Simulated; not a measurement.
# C2H6OSiZn: single points with varied inputs

Aim: run C2H6OSiZn under a spread of inputs, and see what each costs and gives.

Program: an electronic-structure code, Gaussian basis. Level of theory: the settings change from run to run. These are calculated values, not measurements.

### Step 1. The molecule

An earlier PBE0-D4 in a triple-zeta def2 set relaxation fixed the geometry.

SMILES `O[SiH]1C[CH2][Zn]1`, 11 atoms, charge 0, spin multiplicity 1.

Atoms are counted from 1 here; the program's logs count them from 0.

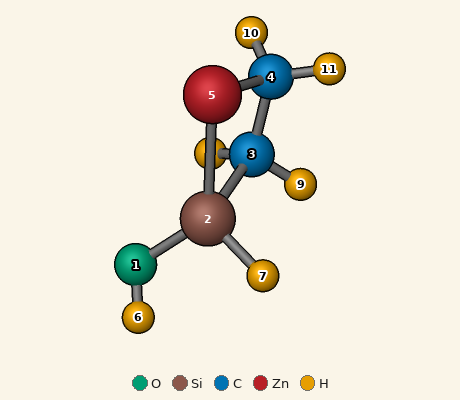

The geometry (oxygen teal, silicon brown, carbon blue, zinc red, hydrogen amber); atoms are numbered from 1 in the order of the file.

Geometry (Å):

```xyz
11
charge 0, multiplicity 1
O    -1.5032    1.8462    0.7714
Si   -0.0119    1.1879    0.4724
C    -0.1353   -0.7192    0.0519
C     0.7019   -1.1710   -1.1383
Zn    1.0394    0.7803   -1.6400
H    -1.6330    2.2471    1.6314
H     0.8018    1.3920    1.7202
H    -1.2034   -0.8835   -0.1216
H     0.1455   -1.2384    0.9762
H     0.1657   -1.7780   -1.8638
H     1.6325   -1.6633   -0.8600
```

### Step 2. BHLYP/cc-pVTZ

Options: coordinates scaled by 0.92, relativity set to scalar, high accuracy.

in.yaml

```yaml
crystal:
  periodic: [false, false, false]
  atoms:
    - {symbol: O, position_ang: [-1.382942, 1.698544, 0.709682]}
    - {symbol: Si, position_ang: [-0.010972, 1.092873, 0.434616]}
    - {symbol: C, position_ang: [-0.124489, -0.661709, 0.047793]}
    - {symbol: C, position_ang: [0.645767, -1.077356, -1.047237]}
    - {symbol: Zn, position_ang: [0.956268, 0.717857, -1.508771]}
    - {symbol: H, position_ang: [-1.502402, 2.067343, 1.500920]}
    - {symbol: H, position_ang: [0.737614, 1.280673, 1.582557]}
    - {symbol: H, position_ang: [-1.107118, -0.812846, -0.111845]}
    - {symbol: H, position_ang: [0.133895, -1.139340, 0.898130]}
    - {symbol: H, position_ang: [0.152455, -1.635801, -1.714674]}
    - {symbol: H, position_ang: [1.501934, -1.530250, -0.791170]}
basis:
  gaussian: {orbitals: cc-pVTZ}
hamiltonian: {xc: {name: BHLYP}, pseudopotentials: {relativity: scalar}}
accuracy: high
output: {forces: true}
```

On the command line:

```bash
dft run in.yaml --threads 4 --pin off --events-out ev --progress --plain --max-ram 10444MiB
```

Output, shortened:

```text
Functional definition: BHLYP
  name "BHLYP"
  cite "Becke, J. Chem. Phys. 98, 1372 (1993) doi:10.1063/1.464304"
  cite "Becke, Phys. Rev. A 38, 3098 (1988) doi:10.1103/PhysRevA.38.3098"
  cite "Lee, Yang & Parr, Phys. Rev. B 37, 785 (1988) doi:10.1103/PhysRevB.37.785"
[...]
4856 factors; integrals over basis functions are off by at most 8.0e-9 eV
[...]
mean field -60888.72830715 eV, -2237.6194934253 hartree, gradient 2.6e-8 eV, S^2 0.000000; 0 other end points of the search recorded, 0 dependent functions left out
[...]
reference -60888.72833659 eV, -2237.6194945074 hartree; 35, 35 occupied and 241, 241 virtual orbitals, 4856 factors
Total energy: -60888.72833659 eV, -2237.6194945074 hartree
Relativity: scalar
Atom 0 at    -1.382942     1.698544     0.709682 Å, force    -4.177986     0.447220    -2.758771 eV/Å
Atom 1 at    -0.010972     1.092873     0.434616 Å, force     3.031644     0.643664    -0.937244 eV/Å
Atom 2 at    -0.124489    -0.661709     0.047793 Å, force    -0.302887     0.765580     0.805934 eV/Å
Atom 3 at     0.645767    -1.077356    -1.047237 Å, force     1.117715    -0.246700    -2.060074 eV/Å
Atom 4 at     0.956268     0.717857    -1.508771 Å, force     1.217988     1.856304    -2.082004 eV/Å
Atom 5 at    -1.502402     2.067343     1.500920 Å, force    -1.110075     2.128000     4.158766 eV/Å
Atom 6 at     0.737614     1.280673     1.582557 Å, force     1.413866     0.359231     2.007860 eV/Å
Atom 7 at    -1.107118    -0.812846    -0.111845 Å, force    -3.356905    -0.519264    -0.433550 eV/Å
Atom 8 at     0.133895    -1.139340     0.898130 Å, force     0.739108    -1.635568     2.915551 eV/Å
Atom 9 at     0.152455    -1.635801    -1.714674 Å, force    -1.554054    -2.116016    -2.346831 eV/Å
Atom 10 at     1.501934    -1.530250    -0.791170 Å, force     2.981585    -1.682450     0.730362 eV/Å
Dipole moment:     0.000106     0.071630     0.133406 e Å
```

Run time: 32 s. Hardware: 4 threads of AMD EPYC 7B13, shared host; peak memory 2.6 GiB.

Largest force 5.027 eV/Å, dipole 0.73 D.

### Step 3. r2SCAN/STO-3G

Set apart from the defaults: charge -1, multiplicity 2, restricted open-shell orbitals, D3(BJ) dispersion, the search for lower states set to full.

in.yaml

```yaml
crystal:
  periodic: [false, false, false]
  atoms:
    - {symbol: O, position_ang: [-1.503197, 1.846244, 0.771393]}
    - {symbol: Si, position_ang: [-0.011926, 1.187906, 0.472409]}
    - {symbol: C, position_ang: [-0.135314, -0.719249, 0.051949]}
    - {symbol: C, position_ang: [0.701921, -1.171039, -1.138302]}
    - {symbol: Zn, position_ang: [1.039421, 0.780280, -1.639969]}
    - {symbol: H, position_ang: [-1.633046, 2.247112, 1.631435]}
    - {symbol: H, position_ang: [0.801754, 1.392036, 1.720171]}
    - {symbol: H, position_ang: [-1.203390, -0.883528, -0.121570]}
    - {symbol: H, position_ang: [0.145538, -1.238413, 0.976228]}
    - {symbol: H, position_ang: [0.165712, -1.778044, -1.863777]}
    - {symbol: H, position_ang: [1.632537, -1.663315, -0.859967]}
basis:
  gaussian: {orbitals: STO-3G}
total_charge: -1
magnetization: {spin_polarized: false, initial_magnetization: 1}
hamiltonian: {xc: {name: r2SCAN}, dispersion: d3bj}
scf: {lower_state_search: full}
output: {forces: true}
```

The command is unchanged.

Output, shortened:

```text
Warning: the engine holds no damping parameters fitted to this dispersion correction and functional, so the run takes those fitted to r2scan beside the three-body term, which d3bj leaves out (hamiltonian.dispersion, under Limitations)
Functional definition: r2SCAN
  name "r2SCAN"
  cite "Furness, Kaplan, Ning, Perdew & Sun, J. Phys. Chem. Lett. 11, 8208 (2020) doi:10.1021/acs.jpclett.0c02405"
  cite "Furness, Kaplan, Ning, Perdew & Sun, J. Phys. Chem. Lett. 11, 9248 (2020) doi:10.1021/acs.jpclett.0c03077"
  parent r2scan
[...]
554 factors; integrals over basis functions are off by at most 3.4e-4 eV
[...]
mean field -59800.61011865 eV, -2197.6318875511 hartree, gradient 9.9e-7 eV, S^2 0.750000; 18 other end points of the search recorded, 0 dependent functions left out
[...]
reference -59800.61012630 eV, -2197.6318878320 hartree; 36, 35 occupied and 12, 13 virtual orbitals, 554 factors
Total energy: -59800.68280331 eV, -2197.6345586631 hartree
Atom 0 at    -1.503197     1.846244     0.771393 Å, force    -2.615117    -0.573995    -3.102066 eV/Å
Atom 1 at    -0.011926     1.187906     0.472409 Å, force     4.338317    -1.371193    -2.034423 eV/Å
Atom 2 at    -0.135314    -0.719249     0.051949 Å, force    -1.736804    -0.140866     3.256641 eV/Å
Atom 3 at     0.701921    -1.171039    -1.138302 Å, force     1.103401     3.408511    -0.462158 eV/Å
Atom 4 at     1.039421     0.780280    -1.639969 Å, force     0.152700     0.406941    -1.038332 eV/Å
Atom 5 at    -1.633046     2.247112     1.631435 Å, force     0.320311     1.093586     3.171887 eV/Å
Atom 6 at     0.801754     1.392036     1.720171 Å, force    -0.616346    -0.404639    -0.166039 eV/Å
Atom 7 at    -1.203390    -0.883528    -0.121570 Å, force    -0.335931    -0.679221     0.031524 eV/Å
Atom 8 at     0.145538    -1.238413     0.976228 Å, force    -0.377673    -0.923869     0.218811 eV/Å
Atom 9 at     0.165712    -1.778044    -1.863777 Å, force    -0.226057    -0.331180    -0.184482 eV/Å
Atom 10 at     1.632537    -1.663315    -0.859967 Å, force    -0.006802    -0.484075     0.308637 eV/Å
Dipole moment:    -0.258228     0.062037     0.581512 e Å
```

Wall time 49 s (4 threads of AMD EPYC 7B13, shared host).

Largest force 4.984 eV/Å.

### Step 4. wB97X-V/def2-SVP

Changes to in.yaml since step 3:

```diff
@@ -15,7 +15,4 @@
 basis:
-  gaussian: {orbitals: STO-3G}
-total_charge: -1
-magnetization: {spin_polarized: false, initial_magnetization: 1}
-hamiltonian: {xc: {name: r2SCAN}, dispersion: d3bj}
-scf: {lower_state_search: full}
+  gaussian: {orbitals: def2-SVP}
+hamiltonian: {xc: {name: wB97X-V}}
 output: {forces: true}
```

The command is unchanged.

Output, shortened:

```text
Functional definition: wB97X-V
  name "wB97X-V"
  cite "Mardirossian & Head-Gordon, Phys. Chem. Chem. Phys. 16, 9904 (2014) doi:10.1039/C3CP54374A"
  cite "Becke, J. Chem. Phys. 107, 8554 (1997) doi:10.1063/1.475007"
  cite "Vydrov & Van Voorhis, J. Chem. Phys. 133, 244103 (2010) doi:10.1063/1.3521275"
[...]
      + integral(e_c_pw_opposite_spin*poly(b97_u_opposite, cos0, cos1)) + vv10(b, c)
1196 factors; integrals over basis functions are off by at most 1.2e-3 eV
318 factors; integrals over basis functions are off by at most 9.1e-6 eV
[...]
mean field -60495.81569449 eV, -2223.1802212360 hartree, gradient 6.0e-5 eV, S^2 0.000000; 0 other end points of the search recorded, 0 dependent functions left out
[...]
reference -60495.81569229 eV, -2223.1802211549 hartree; 35, 35 occupied and 86, 86 virtual orbitals, 1196 factors
Total energy: -60495.81569229 eV, -2223.1802211549 hartree
[...]
Atom 1 at    -0.011926     1.187906     0.472409 Å, force     0.652786    -0.194254    -0.364145 eV/Å
Atom 2 at    -0.135314    -0.719249     0.051949 Å, force     0.140694     0.246956     0.073796 eV/Å
Atom 3 at     0.701921    -1.171039    -1.138302 Å, force     0.156485     0.589597    -0.307577 eV/Å
Atom 4 at     1.039421     0.780280    -1.639969 Å, force    -0.185976    -0.112508     0.277993 eV/Å
Atom 5 at    -1.633046     2.247112     1.631435 Å, force    -0.085642     0.101884     0.199521 eV/Å
Atom 6 at     0.801754     1.392036     1.720171 Å, force     0.053631     0.002750     0.068592 eV/Å
Atom 7 at    -1.203390    -0.883528    -0.121570 Å, force    -0.361378    -0.077044    -0.029372 eV/Å
Atom 8 at     0.145538    -1.238413     0.976228 Å, force     0.031367    -0.209981     0.277880 eV/Å
Atom 9 at     0.165712    -1.778044    -1.863777 Å, force    -0.207087    -0.305696    -0.237522 eV/Å
Atom 10 at     1.632537    -1.663315    -0.859967 Å, force     0.324735    -0.254656     0.128807 eV/Å
Dipole moment:     0.169325     0.199121    -0.038165 e Å
```

Run time: 6 s. Hardware: 4 threads of AMD EPYC 7B13, shared host; peak memory 0.42 GiB.

Largest force 0.772 eV/Å, dipole 1.27 D.

### Step 5. PBE0/ANO-RCC-VTZP

Options: D3(BJ) with three-body dispersion.

Changes to in.yaml since step 4:

```diff
@@ -15,4 +15,4 @@
 basis:
-  gaussian: {orbitals: def2-SVP}
-hamiltonian: {xc: {name: wB97X-V}}
+  gaussian: {orbitals: ANO-RCC-VTZP}
+hamiltonian: {xc: {name: PBE0}, dispersion: d3bjatm}
 output: {forces: true}
```

The command is unchanged.

Output, shortened:

```text
Functional definition: PBE0
  name "PBE0"
  cite "Adamo & Barone, J. Chem. Phys. 110, 6158 (1999) doi:10.1063/1.478522"
  cite "Perdew, Burke & Ernzerhof, Phys. Rev. Lett. 77, 3865 (1996) doi:10.1103/PhysRevLett.77.3865"
  parent pbe
[...]
2001 factors; their error is unknown
[...]
mean field -60972.09018022 eV, -2240.6829857559 hartree, gradient 5.8e-5 eV, S^2 0.000000; 0 other end points of the search recorded, 0 dependent functions left out
[...]
reference -60972.09023444 eV, -2240.6829877486 hartree; 35, 35 occupied and 232, 232 virtual orbitals, 2001 factors
Total energy: -60972.32314470 eV, -2240.6915470427 hartree
Relativity: scalar
Atom 0 at    -1.503197     1.846244     0.771393 Å, force    -0.170672     0.103673     0.120212 eV/Å
Atom 1 at    -0.011926     1.187906     0.472409 Å, force     0.246047    -0.102608    -0.141679 eV/Å
Atom 2 at    -0.135314    -0.719249     0.051949 Å, force    -0.033694    -0.056536     0.000847 eV/Å
Atom 3 at     0.701921    -1.171039    -1.138302 Å, force     0.016048     0.120796    -0.003258 eV/Å
Atom 4 at     1.039421     0.780280    -1.639969 Å, force    -0.078649    -0.124883     0.143556 eV/Å
Atom 5 at    -1.633046     2.247112     1.631435 Å, force     0.003866    -0.030207    -0.080820 eV/Å
Atom 6 at     0.801754     1.392036     1.720171 Å, force    -0.009828     0.006029    -0.010525 eV/Å
Atom 7 at    -1.203390    -0.883528    -0.121570 Å, force     0.038691     0.005494     0.005266 eV/Å
Atom 8 at     0.145538    -1.238413     0.976228 Å, force    -0.005582     0.027616    -0.031828 eV/Å
Atom 9 at     0.165712    -1.778044    -1.863777 Å, force     0.014603     0.030384     0.009540 eV/Å
Atom 10 at     1.632537    -1.663315    -0.859967 Å, force    -0.020830     0.020242    -0.011312 eV/Å
Dipole moment:     0.103083     0.058712     0.054922 e Å
```

Run time: 12 s. Hardware: 4 threads of AMD EPYC 7B13, shared host; peak memory 1.4 GiB.

Largest force 0.302 eV/Å, dipole 0.63 D.

### Step 6. wB97/6-31G*

Changes to in.yaml since step 5:

```diff
@@ -15,4 +15,3 @@
 basis:
-  gaussian: {orbitals: ANO-RCC-VTZP}
-hamiltonian: {xc: {name: PBE0}, dispersion: d3bjatm}
-output: {forces: true}
+  gaussian: {orbitals: "6-31G*"}
+hamiltonian: {xc: {name: wB97}}
```

Launched as before.

Output, shortened:

```text
Functional definition: wB97
  name "wB97"
  cite "Chai & Head-Gordon, J. Chem. Phys. 128, 084106 (2008) doi:10.1063/1.2834918"
  cite "Becke, J. Chem. Phys. 107, 8554 (1997) doi:10.1063/1.475007"
[...]
  # The coefficients of nought are those of the uniform gas.
[...]
      + integral(e_c_pw_opposite_spin*poly(b97_u_opposite, 1, cos1, cos2, cos3, cos4))
1321 factors; their error is unknown
377 factors; integrals over basis functions are off by at most 4.6e-4 eV
[...]
mean field -60508.77026903 eV, -2223.6562930694 hartree, gradient 3.1e-5 eV, S^2 0.000000; 0 other end points of the search recorded, 0 dependent functions left out
reference -60508.77025782 eV, -2223.6562926572 hartree; 35, 35 occupied and 77, 77 virtual orbitals, 1321 factors
Total energy: -60508.77025782 eV, -2223.6562926572 hartree
```

Run time: 2.9 s. Hardware: 4 threads of AMD EPYC 7B13, shared host; peak memory 0.28 GiB.

[end of part 1 of 2]
